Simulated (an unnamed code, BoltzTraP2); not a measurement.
## How the level of theory moves the band edges of Bi2Te3 (Tellurobismuthite)

Aim: how much do the gap and the masses of Bi2Te3 (Tellurobismuthite) depend on the level of theory, and what does each level cost?

Main program and level: unnamed code; DFT PBEsol, scalar-relativistic, plane waves, PAW, in the first sound run; inputs show where later runs differ.

**Measured values to reproduce.**

For Bi2Te3, rhombohedral (individual Bi2Te3, 300 K), “Metavalently bonded tellurides: the essence of improved thermoelectric performance in elemental Te” (2024, pmc:11014947) gives, by FTIR optical absorption: band gap (indirect optical gap from Tauc plot) 0.14 eV [Tauc-plot optical gap of a polycrystalline sample; carrier density not given …].

Report form: the programs' logs are mostly left out.

**1. Starting point**

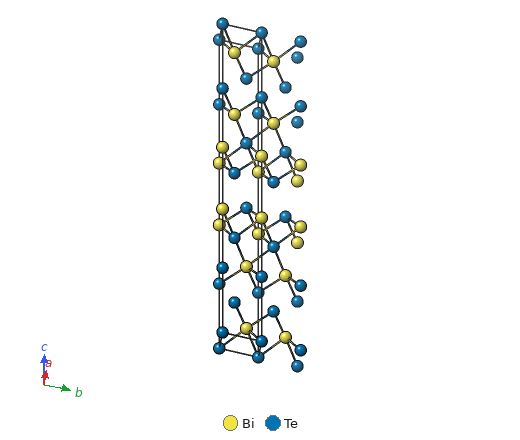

The cell as given, from a free direction (bismuth yellow, tellurium blue). 1×2×1 cells are drawn. This picture shows the conventional cell, with its axes. Bonds to atoms that aren't drawn are left out. Some periodic images of atoms are drawn too.

**2. The cell as tabulated**

The cell keeps its given size, so that the results do not carry the functional's error in volume. The ions relax in it.

Input file input.yaml:

```yaml
crystal:
  lattice:
    - [2.193, 1.266129, 10.165667]
    - [-2.193, 1.266129, 10.165667]
    - [0.0, -2.532258, 10.165667]
  atoms:
    - { symbol: Bi, position: [0.4, 0.4, 0.4] }
    - { symbol: Bi, position: [0.6, 0.6, 0.6] }
    - { symbol: Te, position: [1.0, 0.0, 0.0] }
    - { symbol: Te, position: [0.2095, 0.2095, 0.2095] }
    - { symbol: Te, position: [0.7905, 0.7905, 0.7905] }
kpoints:
  mp_grid: { grid: [9, 9, 9] }
hamiltonian:
  xc: pbesol
scf:
  occupations: { method: gaussian, width: 0.01 }
output:
  forces: true
  stress: true
  eigenvalues: true
  populations: true
  write_density: true
  write_potential: true
  elf: true
  volumetric_format: npy
relax:
  adjacent_minimum: "off"
  f_tol: 0.001
  max_steps: 60
```

Command:

```
$ dft run input.yaml --threads 4 --pin off --max-ram 16384MiB --backend cpu --events-out ev --progress --plain --runs-dir out
```

It took 50 s on 4 threads of Arm Neoverse V2, shared host; peak memory 0.85 GiB; 3.3 min of CPU time.

Relaxation path:

| step | energy less that of the first step (eV) | largest force component (eV/Å) |
| --- | --- | --- |
| 1 | 0.0000 | 0.1223 |
| 2 | -0.0030 | 0.0581 |
| 3 | -0.0034 | 0.0026 |
| 4 | -0.0034 | 0.0026 |
| 5 | -0.0034 | 0.0000 |

Forces are held to the 12 operations that the run works with; a distortion that breaks them can't arise in this run.

The atoms that moved most (Å):

| atom | dx | dy | dz | length |
| --- | --- | --- | --- | --- |
| Te5 | 0.000 | 0.000 | -0.033 | 0.033 |
| Te4 | 0.000 | 0.000 | 0.033 | 0.033 |
| Bi1 | 0.000 | 0.000 | -0.012 | 0.012 |
| Bi2 | 0.000 | 0.000 | 0.012 | 0.012 |

This step gave:

```
free energy                         : -45189.6571 eV
pressure                            : -0.2650 GPa
energy per atom                     : -9037.9314 eV
volume per atom                     : 33.87 Å³
VBM k                               : 0, 0, 0
CBM k                               : 0, 0, 0
gap on the ground-state mesh        : 0.2376 eV
direct gap on the ground-state mesh : 0.2376 eV
```

**3. Effective masses**

The curvature is taken from levels at small steps around each extremum, in 13 directions and at two step lengths.

Input file input.yaml:

```yaml
crystal:
  lattice:
    - [2.1929998785, 1.2661290702, 10.165667]
    - [-2.1929998785, 1.2661290702, 10.165667]
    - [0.0, -2.5322581403, 10.165667]
  atoms:
    - { symbol: Bi, position: [0.3996050161, 0.3996050161, 0.3996050161] }
    - { symbol: Bi, position: [0.6003949839, 0.6003949839, 0.6003949839] }
    - { symbol: Te, position: [1.0, 0.0, 0.0] }
    - { symbol: Te, position: [0.2105675297, 0.2105675297, 0.2105675297] }
    - { symbol: Te, position: [0.7894324703, 0.7894324703, 0.7894324703] }
kpoints:
  mp_grid: { grid: [9, 9, 9] }
hamiltonian:
  xc: pbesol
scf:
  occupations: { method: gaussian, width: 0.01 }
  n_extra_bands: 11
output:
  eigenvalues: true
  eigenstates:
    kpoints:
      - [0.0, 0.0, 0.0]
      - [0.002792214, -0.002792214, 0.0]
      - [0.001612086, 0.001612086, -0.003224171]
      - [0.012943329, 0.012943329, 0.012943329]
      - [0.00311431, -0.000834477, -0.002279833]
      - [0.000834477, -0.00311431, 0.002279833]
      - [0.011126709, 0.007177922, 0.009152316]
      - [-0.007177922, -0.011126709, -0.009152316]
      [... 257 more points cut here ...]
checkpoint:
  read: start.run
  write: ck
  compress: false
  write_wavefunctions: false
  write_every: 100000
```

It took 35 s on 4 threads; peak memory 1.2 GiB.

Numbers from this step:

```
gap                             : 0.2376 eV
least direct gap at the extrema : 0.2376 eV
```

Principal masses from central differences at 0.008 and 0.03 1/Å; none where several bands meet, where no mass tensor could be fitted or where the gap at the point is too small for a parabola. Band extrema:

| band | point | k1 | k2 | k3 | valleys in the zone | degeneracy | E - E_VBM (eV) | direct gap there (eV) | m1 (m_e) | m2 (m_e) | m3 (m_e) | DOS mass of one valley (m_e) | conductivity mass (m_e) | non-parabolicity (1/eV) |
| --- | --- | --- | --- | --- | --- | --- | --- | --- | --- | --- | --- | --- | --- | --- |
| conduction | Γ | 0 | 0 | 0 | 1 | 1 | 0.2376 | 0.2376 | 0.0696 | 0.0696 | 0.129 | 0.0855 | 0.0822 | 3.4 |
| conduction | (0.3,0.4,0.4) | 0.2983 | 0.3995 | 0.3995 | 6 | 1 | 0.4754 | 0.6119 | 0.0639 | 0.0909 | 0.298 | 0.12 | 0.1 | 3.5 |
| conduction | L | 0 | 0 | -0.5 | 3 | 1 | 0.5731 | 1.087 | 0.0646 | 0.107 | 1.91 | 0.236 | 0.118 | 1.4 |
| valence | Γ | 0 | 0 | 0 | 1 | 1 | 0 | 0.2376 | 0.0618 | 0.0618 | 0.138 | 0.0808 | 0.0758 | 3.4 |
| valence | (0.32,0.4,0.4) | 0.3162 | 0.3974 | 0.3974 | 6 | 1 | -0.1032 | 0.6083 | 0.0946 | 0.116 | 0.24 | 0.138 | 0.129 | 2.2 |

The refined gap is 0.238 eV, within a few meV of the value on the ground-state mesh. Spin–orbit coupling is left out, and with these heavy atoms it can move the edges and change the masses.

**4. Ground state, PBE with spin–orbit coupling**

This step: DFT PBE, spin-orbit coupling, plane waves, PAW (unnamed code).

input.yaml, the sections that differ from step 3:

```yaml
hamiltonian:
  xc: pbe
  pseudopotentials: { kind: paw_fr }
scf:
  occupations: { method: gaussian, width: 0.01 }
output:
  forces: true
  stress: true
  eigenvalues: true
  populations: true
magnetization:
  noncollinear: true
  spin_orbit: true
# crystal, kpoints: as in step 3
# checkpoint: removed
```

Wall time 80 s (4 threads); peak memory 2.4 GiB; 5.3 min of CPU time.

This step gave:

| Quantity | Value |
| --- | --- |
| free energy | -45825.6792 eV |
| pressure | 2.662 GPa |
| energy per atom | -9165.1358 eV |
| VBM k | 0.3333, 0.4444, 0.4444 |
| CBM k | 0.3333, 0.4444, 0.4444 |
| gap on the ground-state mesh | 0.1388 eV |
| direct gap on the ground-state mesh | 0.1388 eV |

For the gap on the ground-state mesh, step 3 gave 0.238 eV; this run, with PBE spin-orbit and other band count, gives 0.139 eV.

**5. Curvature at the band edges, PBE with spin–orbit coupling**

input.yaml, the sections that differ from step 4:

```yaml
scf:
  occupations: { method: gaussian, width: 0.01 }
  n_extra_bands: 22
output:
  eigenvalues: true
  eigenstates:
    kpoints:
      - [0.341985219, 0.435627491, 0.435627491]
      - [0.344777433, 0.432835277, 0.435627491]
      - [0.343597304, 0.437239576, 0.43240332]
      - [0.354928548, 0.44857082, 0.44857082]
      - [0.345099529, 0.434793014, 0.433347657]
      - [0.342819696, 0.432513181, 0.437907324]
      - [0.353111928, 0.442805413, 0.444779807]
      - [0.334807296, 0.424500781, 0.426475175]
      [... 257 more points cut here ...]
checkpoint:
  read: start.run
  write: ck
  compress: false
  write_wavefunctions: false
  write_every: 100000
# crystal, kpoints, hamiltonian, magnetization: as in step 4
```

The job ended after 8.2 min (4 threads; peak memory 4 GiB; 33 min of CPU time).

Numbers from this step:

```yaml
free_energy: -45825.6793 eV
energy_per_atom: -9165.1359 eV
gap: 0.0888 eV
valence_splittings: 0.7399, 1.092 eV below the top, at the valence-band maximum
least_direct_gap_at_the_extrema: 0.1077 eV
```

Principal masses from central differences at 0.008 and 0.03 1/Å; none where several bands meet, where no mass tensor could be fitted or where the gap at the point is too small for a parabola. Band extrema:

| band | point | k1 | k2 | k3 | valleys in the zone | degeneracy | E - E_VBM (eV) | direct gap there (eV) | m1 (m_e) | m2 (m_e) | m3 (m_e) | DOS mass of one valley (m_e) | conductivity mass (m_e) | non-parabolicity (1/eV) |
| --- | --- | --- | --- | --- | --- | --- | --- | --- | --- | --- | --- | --- | --- | --- |
| conduction | (0.34,0.44,0.44) | 0.342 | 0.4356 | 0.4356 | 6 | 2 | 0.0888 | 0.1077 | - | - | - | - | - | - |
| conduction | L | 0 | 0 | -0.5 | 3 | 2 | 0.3977 | 0.6605 | 0.0445 | 0.117 | 3.23 | 0.256 | 0.0958 | 1.6 |
| conduction | (0,0.41,0.59) | 0 | 0.4111 | -0.4111 | 6 | 2 | 0.5532 | 0.9078 | 0.0684 | 0.156 | 0.415 | 0.164 | 0.128 | 1.8 |
| valence | (0.36,0.36,0.53) | 0.3621 | 0.3621 | -0.4705 | 6 | 2 | 0 | 0.2155 | 0.021 | 0.0927 | 1.27 | 0.135 | 0.0506 | 4.4 |
| valence | (0,0.42,0.58) | 0 | 0.4182 | -0.4182 | 6 | 2 | -0.3456 | 0.909 | 0.089 | 0.146 | 1.29 | 0.256 | 0.159 | 3.3 |

The gap goes from 0.24 eV at the first level to 0.09 eV.

**6. Self-consistent run, BLYP**

This step: DFT BLYP, scalar-relativistic, plane waves, PAW (unnamed code).

input.yaml, the sections that differ from step 5:

```yaml
hamiltonian:
  xc: blyp
scf:
  occupations: { method: gaussian, width: 0.01 }
output:
  forces: true
  stress: true
  eigenvalues: true
  populations: true
  write_density: true
  write_potential: true
  elf: true
  volumetric_format: npy
# crystal, kpoints: as in step 5
# magnetization: removed
# checkpoint: removed
```

Elapsed: 13 s, on 4 threads; peak memory 0.82 GiB; 52 s of CPU time.

This step gave:

| Property | Result |
| --- | --- |
| free energy | -45843.0242 eV |
| pressure | 5.768 GPa |
| energy per atom | -9168.6048 eV |
| VBM k | 0, 0, 0 |
| CBM k | 0, 0, 0 |
| gap on the ground-state mesh | 0.3282 eV |
| direct gap on the ground-state mesh | 0.3282 eV |

For the gap on the ground-state mesh, step 3 gave 0.238 eV; this run, with BLYP and other band count, gives 0.328 eV.

**7. Curvature at the band edges, BLYP**

The geometry of step 3 again, with the functional changed.

input.yaml, the sections that differ from step 6:

```yaml
scf:
  occupations: { method: gaussian, width: 0.01 }
  n_extra_bands: 11
output:
  eigenvalues: true
  eigenstates:
    kpoints:
      - [0.0, 0.0, 0.0]
      - [0.002792214, -0.002792214, 0.0]
      - [0.001612086, 0.001612086, -0.003224171]
      - [0.012943329, 0.012943329, 0.012943329]
      - [0.00311431, -0.000834477, -0.002279833]
      - [0.000834477, -0.00311431, 0.002279833]
      - [0.011126709, 0.007177922, 0.009152316]
      - [-0.007177922, -0.011126709, -0.009152316]
      [... 257 more points cut here ...]
checkpoint:
  read: start.run
  write: ck
  compress: false
  write_wavefunctions: false
  write_every: 100000
# crystal, kpoints, hamiltonian: as in step 6
```

Total energies of two functionals don't compare.

Elapsed: 35 s, on 4 threads; peak memory 1.2 GiB; 2.3 min of CPU time.

This step gave:

```yaml
gap: 0.3282 eV
least_direct_gap_at_the_extrema: 0.3282 eV
```

Principal masses from central differences at 0.008 and 0.03 1/Å; none where several bands meet, where no mass tensor could be fitted or where the gap at the point is too small for a parabola; further search points (duplicates, points on the flank of a listed extremum, points without a mass tensor) are left out. Band extrema:

| band | point | k1 | k2 | k3 | valleys in the zone | degeneracy | E - E_VBM (eV) | direct gap there (eV) | m1 (m_e) | m2 (m_e) | m3 (m_e) | DOS mass of one valley (m_e) | conductivity mass (m_e) | non-parabolicity (1/eV) |
| --- | --- | --- | --- | --- | --- | --- | --- | --- | --- | --- | --- | --- | --- | --- |
| conduction | Γ | 0 | 0 | 0 | 1 | 1 | 0.3282 | 0.3282 | 0.0789 | 0.0789 | 0.169 | 0.102 | 0.0959 | 3.5 |
| conduction | (0.3,0.4,0.4) | 0.2954 | 0.3986 | 0.3986 | 6 | 1 | 0.5155 | 0.6699 | 0.0711 | 0.0982 | 0.27 | 0.123 | 0.107 | 3.3 |
| valence | Γ | 0 | 0 | 0 | 1 | 1 | 0 | 0.3282 | 0.0629 | 0.0629 | 0.18 | 0.0893 | 0.0803 | 2.9 |
| valence | (0.28,0.36,0.36) | 0.2833 | 0.3569 | 0.3569 | 6 | 1 | -0.1267 | 0.6676 | 0.082 | 0.114 | 0.821 | 0.197 | 0.135 | 1.6 |

The gap goes from 0.24 eV at the first level to 0.33 eV.

**8. Self-consistent run, r2SCAN**

The same cell under r2SCAN, with the cutoff that its files recommend.

This step: DFT r2SCAN, scalar-relativistic, plane waves, PAW (unnamed code).

input.yaml, the sections that differ from step 7:

```yaml
hamiltonian:
  xc: r2scan
scf:
  occupations: { method: gaussian, width: 0.01 }
output:
  forces: true
  stress: true
  eigenvalues: true
  populations: true
# crystal, kpoints: as in step 7
# checkpoint: removed
```

The job ended after 21 s (4 threads; peak memory 1.2 GiB; 83 s of CPU time).

Numbers from this step:

| Item | Value |
| --- | --- |
| free energy | -45807.8641 eV |
| pressure | 1.622 GPa |
| energy per atom | -9161.5728 eV |
| gap on the ground-state mesh | 0.5271 eV |
| direct gap on the ground-state mesh | 0.5271 eV |

Between step 6 and this run (r2SCAN and cutoff 500 eV) the value for the gap on the ground-state mesh moves from 0.328 eV to 0.527 eV.

**9. Effective masses, r2SCAN**

Against step 7, at the same geometry, the functional and the cutoff change.

input.yaml, the sections that differ from step 8:

```yaml
scf:
  occupations: { method: gaussian, width: 0.01 }
  n_extra_bands: 11
output:
  eigenvalues: true
  eigenstates:
    kpoints:
      - [0.0, 0.0, 0.0]
      - [0.002792214, -0.002792214, 0.0]
      - [0.001612086, 0.001612086, -0.003224171]
      - [0.012943329, 0.012943329, 0.012943329]
      - [0.00311431, -0.000834477, -0.002279833]
      - [0.000834477, -0.00311431, 0.002279833]
      - [0.011126709, 0.007177922, 0.009152316]
      - [-0.007177922, -0.011126709, -0.009152316]
      [... 257 more points cut here ...]
checkpoint:
  read: start.run
  write: ck
  compress: false
  write_wavefunctions: false
  write_every: 100000
# crystal, kpoints, hamiltonian: as in step 8
```

The cutoff isn't typed and follows the default for these files.

It took 57 s on 4 threads; peak memory 1.7 GiB.

This step gave:

```
gap                             : 0.5271 eV
least direct gap at the extrema : 0.5271 eV
```

Principal masses from central differences at 0.008 and 0.03 1/Å; none where several bands meet, where no mass tensor could be fitted or where the gap at the point is too small for a parabola; further search points (duplicates, points on the flank of a listed extremum, points without a mass tensor) are left out. Band extrema:

| band | point | k1 | k2 | k3 | valleys in the zone | degeneracy | E - E_VBM (eV) | direct gap there (eV) | m1 (m_e) | m2 (m_e) | m3 (m_e) | DOS mass of one valley (m_e) | conductivity mass (m_e) | non-parabolicity (1/eV) |
| --- | --- | --- | --- | --- | --- | --- | --- | --- | --- | --- | --- | --- | --- | --- |
| conduction | Γ | 0 | 0 | 0 | 1 | 1 | 0.5271 | 0.5271 | 0.0884 | 0.0884 | 0.266 | 0.128 | 0.114 | 4 |
| conduction | L | 0 | 0 | -0.5 | 3 | 1 | 0.8018 | 1.368 | 0.0734 | 0.125 | 1.91 | 0.259 | 0.135 | 1.4 |
| valence | Γ | 0 | 0 | 0 | 1 | 1 | 0 | 0.5271 | 0.0625 | 0.0625 | 0.289 | 0.104 | 0.0847 | 2.3 |
| valence | (0.31,0.38,0.38) | 0.3085 | 0.385 | 0.385 | 6 | 1 | -0.1373 | 0.8393 | 0.0901 | 0.147 | 0.396 | 0.174 | 0.147 | 1.9 |

The gap goes from 0.24 eV at the first level to 0.53 eV.

**10. Ground state, PBE**

This step: DFT PBE, scalar-relativistic, plane waves, PAW (unnamed code).

input.yaml, the sections that differ from step 9:

```yaml
hamiltonian:
  xc: pbe
scf:
  occupations: { method: gaussian, width: 0.01 }
output:
  forces: true
  stress: true
  eigenvalues: true
  populations: true
# crystal, kpoints: as in step 9
# checkpoint: removed
```

Wall time 11 s (4 threads); peak memory 0.81 GiB; 43 s of CPU time.

This step gave:

```yaml
free_energy: -45734.1079 eV
pressure: 2.242 GPa
energy_per_atom: -9146.8216 eV
gap_on_the_ground_state_mesh: 0.2925 eV
direct_gap_on_the_ground_state_mesh: 0.2925 eV
```

Against step 8 (now PBE and cutoff 420 eV), the gap on the ground-state mesh goes from 0.527 to 0.293 eV and the pressure goes from 1.62 GPa to 2.24 GPa.

**11. Curvature at the band edges, PBE**

The geometry of step 9 again, with the functional and the cutoff changed.

input.yaml, the sections that differ from step 10:

```yaml
scf:
  occupations: { method: gaussian, width: 0.01 }
  n_extra_bands: 11
output:
  eigenvalues: true
  eigenstates:
    kpoints:
      - [0.0, 0.0, 0.0]
      - [0.002792214, -0.002792214, 0.0]
      - [0.001612086, 0.001612086, -0.003224171]
      - [0.012943329, 0.012943329, 0.012943329]
      - [0.00311431, -0.000834477, -0.002279833]
      - [0.000834477, -0.00311431, 0.002279833]
      - [0.011126709, 0.007177922, 0.009152316]
      - [-0.007177922, -0.011126709, -0.009152316]
      [... 257 more points cut here ...]
checkpoint:
  read: start.run
  write: ck
  compress: false
  write_wavefunctions: false
  write_every: 100000
# crystal, kpoints, hamiltonian: as in step 10
```

It took 34 s on 4 threads; peak memory 1.2 GiB; 2.2 min of CPU time.

Numbers from this step:

- gap: 0.2925 eV
- least direct gap at the extrema: 0.2925 eV

Principal masses from central differences at 0.008 and 0.03 1/Å; none where several bands meet, where no mass tensor could be fitted or where the gap at the point is too small for a parabola. Band extrema:

| band | point | k1 | k2 | k3 | valleys in the zone | degeneracy | E - E_VBM (eV) | direct gap there (eV) | m1 (m_e) | m2 (m_e) | m3 (m_e) | DOS mass of one valley (m_e) | conductivity mass (m_e) | non-parabolicity (1/eV) |
| --- | --- | --- | --- | --- | --- | --- | --- | --- | --- | --- | --- | --- | --- | --- |
| conduction | Γ | 0 | 0 | 0 | 1 | 1 | 0.2925 | 0.2925 | 0.0744 | 0.0744 | 0.158 | 0.0955 | 0.0903 | 3.3 |
| conduction | (0.3,0.4,0.4) | 0.2972 | 0.3982 | 0.3982 | 6 | 1 | 0.5129 | 0.6543 | 0.0673 | 0.0965 | 0.311 | 0.126 | 0.105 | 3.5 |
| conduction | L | 0 | 0 | -0.5 | 3 | 1 | 0.6138 | 1.132 | 0.0673 | 0.111 | 1.96 | 0.245 | 0.123 | 1.4 |
| valence | Γ | 0 | 0 | 0 | 1 | 1 | 0 | 0.2925 | 0.0631 | 0.0631 | 0.17 | 0.0879 | 0.0799 | 3.1 |
| valence | (0.3,0.38,0.38) | 0.3046 | 0.3822 | 0.3822 | 6 | 1 | -0.1096 | 0.6487 | 0.0902 | 0.116 | 0.341 | 0.153 | 0.133 | 2 |

The gap goes from 0.24 eV at the first level to 0.29 eV.

[end of part 1 of 2]

[Launcher and loader lines and one remark on files are left out of these logs.]

[Logs are printed without paths, hosts, clocks, repeated set-up lines and the standing remarks that a program may print on its own settings, such as how far it seeks lower states.]

[Hosts, paths, dates, database ids (printed as entryN), source tags and the programs' standing remarks are cut or masked in the printed files.]
